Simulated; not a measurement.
# The (111) face of rock-salt CoO (slab Co5O6): surface electronic structure, part 3 of 3

Aim: the bands that angle-resolved photoemission would see on the (111) face of rock-salt CoO (slab Co5O6), and the vacuum level.

DFT, PBE+U, plane-wave PAW, default files, scalar-relativistic.

So far, work function, upper face (eV): step 2 (bands by layer) 7.38; step 3 (a slab without images along the normal) 7.38.

In doubt: warnings of the run leave room for a lower electronic state, so energies may not be the lowest and differences between runs may mislead.

### Step 4. Constant-energy maps

Analysers record intensity over the zone at fixed energy, so the same weights are taken on a square grid of wave vectors.

File input.yaml:

```yaml
crystal:
  lattice:
    - [3.0143962082, 0.0, 0.0]
    - [1.5071981041, 2.6105436934, 0.0]
    - [0.0, 0.0, 25.3062209878]
  atoms:
    - { symbol: O, position: [0.6666666667, 0.6666666667, 0.731616506] }
    - { symbol: Co, position: [0.3333333333, 0.3333333333, 0.7015175271], spin: 2.0 }
    - { symbol: O, position: [0.0, 0.0, 0.6452839902] }
    - { symbol: Co, position: [0.6666666667, 0.6666666667, 0.5995731805], spin: 2.0 }
    - { symbol: O, position: [0.3333333333, 0.3333333333, 0.548629232] }
    - { symbol: Co, position: [0.0, 1.0, 0.5], spin: 2.0 }
    - { symbol: O, position: [0.6666666667, 0.6666666667, 0.451370768] }
    - { symbol: Co, position: [0.3333333333, 0.3333333333, 0.4004268195], spin: 2.0 }
    - { symbol: O, position: [0.0, 0.0, 0.3547160098] }
    - { symbol: Co, position: [0.6666666667, 0.6666666667, 0.2984824729], spin: 2.0 }
    - { symbol: O, position: [0.3333333333, 0.3333333333, 0.268383494] }
magnetization:
  spin_polarized: true
kpoints:
  mp_grid: { grid: [18, 18, 1] }
scf:
  occupations: { method: fermi_dirac, width: 0.05 }
  n_extra_bands: 10
hamiltonian:
  xc: pbe
  pseudopotentials: { kind: paw }
  hubbard:
    projectors: ortho-atomic
    sites: [{ species: Co, l: d, u_eff: 3.3 }]
output:
  forces: true
  write_potential: true
  volumetric_format: []
  eigenstates:
    kpoints:
      - [0.284204, 0.0222044, 0.0]
      - [0.3557836, 0.0579942, 0.0]
      - [0.4273632, 0.093784, 0.0]
      - [0.4989428, 0.1295738, 0.0]
      - [-0.4294776, 0.1653636, 0.0]
      - [-0.357898, 0.2011534, 0.0]
      # [... 113 more points ...]
      - [-0.0715796, -0.0357898, 0.0]
      - [0.0, 0.0, 0.0]
    e_range: [-3.0, 1.5]
    unfold:
      supercell_matrix: [[1, 0, 0], [0, 1, 0], [0, 0, 1]]
      layers:
        axis: 3
        edges: [0.11032, 0.377571, 0.390811, 0.609189, 0.622428, 0.88968]
```

On the command line:

```
> dft run input.yaml --threads 8 --pin off --max-ram 20480MiB --backend cpu --events-out ev --progress --plain --runs-dir out
```

Numbers of over 12 decimals in the logs are rounded to 6 here.

What it wrote:

```text
[...]
Crystal: 11 atoms, lattice volume = 199.140 Å³
Basis set: ecut = 420 eV, 3769 PW (Γ), exchange–correlation on 48×48×360 points (8 copies of the dense FFT grid, shifted against one another)
Bands: 71, of which v1, the nominal top of the filled ones, is band 61 counted from 1 (60 counted from 0)
Symmetry: 12 space group operations
[...]
k-points: 37 of 324
[...]
Starting moments: Σ|m| = 10 μB on 5 of 11 sites
[...]
SCF iter   1: F=—  HF=-29018.349385 eV  |F-HF|=—  |Δ(HF+E_count)|=         —  Δρ=1.33e-1 (↑1.08e-1 ↓1.33e-1)  dr2=3.42e1  dr2_m=2.08e1  M=16.992 μB ∫|m|=16.997 μB  β_m=1.00  ethr=3.10e-3  ⟨swp⟩=6.5  Hψ=21138  notcnv=0
[...]
SCF iter  50: F=-29020.839726 eV  HF=-29020.839726 eV  |F-HF|=8.04e-10  |Δ(HF+E_count)|=  3.86e-10  Δρ=3.05e-7 (↑1.95e-7 ↓3.05e-7)  dr2=6.98e-10  dr2_m=6.46e-11  M=13.020 μB ∫|m|=13.615 μB  ethr=3.39e-12  ⟨swp⟩=7.0  Hψ=31083  notcnv=0
SCF 1 converged in 50 iterations: F = -29020.839726 eV  dr2 = 6.98e-10
[...]
Symmetry: 4 space group operations
k-points: 91 of 324
[...]
SCF iter   1: F=—  HF=-29021.345443 eV  |F-HF|=—  |Δ(HF+E_count)|=         —  Δρ=2.66e-2 (↑2.25e-4 ↓2.66e-2)  dr2=2.84e-1  dr2_m=3.23e-1  M=13.000 μB ∫|m|=13.597 μB  ethr=8.26e-7  ⟨swp⟩=1.0  Hψ=107637  notcnv=0
[...]
SCF iter   8: F=-29021.586806 eV  HF=-29021.586806 eV  |F-HF|=2.88e-8  |Δ(HF+E_count)|=  1.86e-10  Δρ=1.45e-6 (↑1.45e-6 ↓6.81e-7)  dr2=2.99e-8  dr2_m=8.23e-10  M=13.000 μB ∫|m|=13.595 μB  ethr=2.48e-11  ⟨swp⟩=1.0  Hψ=43335  notcnv=0
SCF 2 converged in 8 iterations: F = -29021.586806 eV  dr2 = 2.99e-8
[...]
SCF iter   4: F=-29021.586806 eV  HF=-29021.586806 eV  |F-HF|=8.16e-9  |Δ(HF+E_count)|=   1.10e-8  Δρ=1.42e-6 (↑1.23e-6 ↓1.42e-6)  dr2=9.86e-9  dr2_m=5.37e-10  M=13.000 μB ∫|m|=13.595 μB  ethr=8.26e-11  ⟨swp⟩=10.7  Hψ=93498  notcnv=0
SCF 3 converged in 4 iterations: F = -29021.586806 eV  dr2 = 9.86e-9
Symmetry: 2 space group operations
k-points: 164 of 324
[...]
SCF iter   4: F=—  HF=-29021.585711 eV  |F-HF|=—  |Δ(HF+E_count)|=   3.79e-3  Δρ=3.61e-4 (↑3.61e-4 ↓1.66e-4)  dr2=1.84e-3  dr2_m=4.62e-5  M=13.000 μB ∫|m|=13.599 μB  ethr=8.26e-7  ⟨swp⟩=1.0  Hψ=38960  notcnv=0
[...]
NSCF: frozen V_eff on 121 k-points
SCF converged after 4 iterations
[...]
Magnetization: 13.0000 μB (67.0000 up, 54.0000 down)
Absolute magnetization: 13.5987 μB (∫|ρ↑−ρ↓|, with the PAW one-centre terms)
[...]
Per-site moments (μB) at R_I (Å): [(-0.088222, 0.783645), (2.021610, 0.783645), (0.086967, 0.862014), (2.515432, 0.862014), (0.178926, 0.879244), (2.569463, 0.879244), (0.178926, 0.879244), (2.515432, 0.862014), (0.086967, 0.862014), (2.021610, 0.783645), (-0.088222, 0.783645)]
Free energy (F): -29021.586806 eV
[...]
Internal energy: -29021.557003 eV  (E = F + TS)
E sigma→0 (E₀):  -29021.571904 eV
Entropy (-TS):   -0.029802 eV (-2.709 meV/atom)
Fermi energy:    3.107297 eV
[...]
--- Forces (eV/Å), atoms counted from 1 ---
  atom   1  O      0.00000000     0.00092505    -0.00442330
  atom   2  Co     0.00000000    -0.00094167    -0.00349477
  atom   3  O      0.00000000    -0.00132241     0.03535722
  atom   4  Co     0.00000000     0.00288329     0.04554520
  atom   5  O      0.00000000    -0.06149054     0.14635393
  atom   6  Co     0.00000000     0.00000000     0.00000000
  atom   7  O      0.00000000     0.06149054    -0.14635393
  atom   8  Co     0.00000000    -0.00288329    -0.04554520
  atom   9  O      0.00000000     0.00132241    -0.03535722
  atom  10  Co     0.00000000     0.00094167     0.00349477
  atom  11  O      0.00000000    -0.00092505     0.00442330
  max |Σ_I F_I| component: 3.36e-18 eV/Å
--- Band table (eV; the first three rows and the last of 182) ---
  k-point 0 ↑: bands = [... 57 lower, 1.6329, 1.6614, 1.7794, 1.9009, 2.3428, 2.3569, 2.8539, 2.9004, ... 6 higher]
  k-point 1 ↑: bands = [... 57 lower, 1.4018, 1.6661, 1.7973, 2.0192, 2.3012, 2.3453, 2.7425, 2.8813, ... 6 higher]
  k-point 2 ↑: bands = [... 57 lower, 1.0695, 1.6157, 1.6702, 2.0653, 2.3094, 2.3128, 2.4941, 2.8310, ... 6 higher]
  k-point 90 ↓: bands = [... 57 lower, 5.1261, 5.1808, 5.3056, 5.3347, 5.5914, 5.6917, 5.8199, 5.8478, ... 6 higher]
Occupation matrices written to <dir>
```

Run time: 11 min. Hardware: 8 threads of Arm Neoverse V2, shared host; peak memory 11 GiB; 84 min of CPU time.

This step gave:

| Property | Result |
| --- | --- |
| Fermi energy | 3.107 eV |
| absolute magnetization | 13.60 μB |

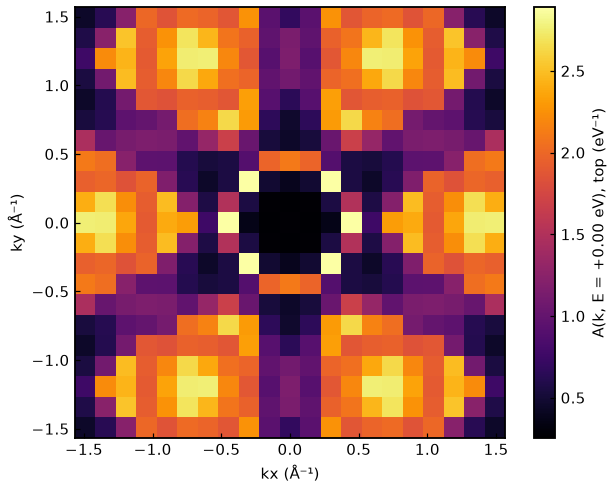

A(k, E = +0.00 eV), top over kx and ky. Zero: Fermi level; centre [0, 0, 0]; axes [1, 0, 0], [0, 1, 0].

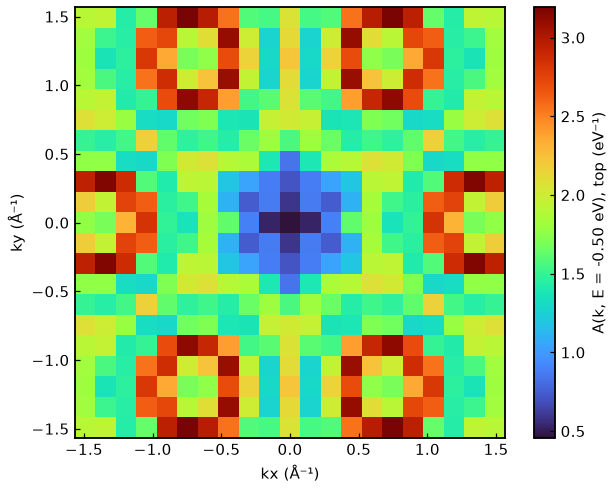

A(k, E = -0.50 eV), top over kx and ky. Zero: Fermi level; centre [0, 0, 0]; axes [1, 0, 0], [0, 1, 0].

Levels are drawn here with a half width of 0.1 eV, so heights of A(k,E) don't compare between steps with other widths.

In the map at +0.00 eV the intensity peaks 0.45 Å⁻¹ from the map's centre (the map runs past the first zone), and 74 % of the points pass 30 % of that peak; the grid step of 0.15 Å⁻¹ is coarse against sharp contours.

### Step 5. Outcome

```yaml
work_function: 7.38 eV
co_3d_centre_of_the_filled_part_above_minus_10_ev_from_the_plotted_curve_middle: -3.75 eV
```

What this shows: The Fermi level of the (111) face of rock-salt CoO (slab Co5O6) lies 7.38 eV below the vacuum. Only the strongest levels a point were stored, too few to count surface states. At 21.2 eV the valence spectrum has its highest listed peaks within 10.8 eV at 1.2 eV (O 2p), 2.5 eV (O 2p), 3.8 eV (O 2p) and 5.7 eV (O 2p). At 1486.7 eV the valence spectrum has its highest listed peaks within 13 eV at 1.4 eV (Co 3d), 3.6 eV (Co 3d) and 5.8 eV (Co 3d), and the deeper O 2s line at 17.8 eV is higher still. The shell named is the one with most of the intensity, cross sections included, not always the one with most states there. In the main run, from 1486.7 eV towards hard X-rays the O 2s share grows by 29 points, as its cross section falls more slowly with photon energy than those of the shells it gains on. With Coulomb interaction cut along the normal, the work function stays within 0.02 eV. The state is magnetic, reached from one typed start; no other magnetic start was tried. Small or evenly spaced maxima in the DOS and spectra can be ripples of the k-mesh or the slab's few quantum-well levels. The metal moments are parallel here, while many such compounds order antiferromagnetically, which changes gaps and band edges. The slab's own atoms span 11.7 Å, so bulk bands appear as a few quantum-well levels, and states of the two faces can mix.

[Logs are printed without paths, hosts, clocks, repeated set-up lines and the standing remarks that a program may print on its own settings, such as how far it seeks lower states.]

[Hosts, paths, dates, database ids (printed as entryN), source tags and the programs' standing remarks are cut or masked in the printed files.]

[Maps of the electrostatic potential energy from the program leave out the sawtooth potential of an applied field or a dipole correction, so their vacuum need not be flat; work functions include it.]
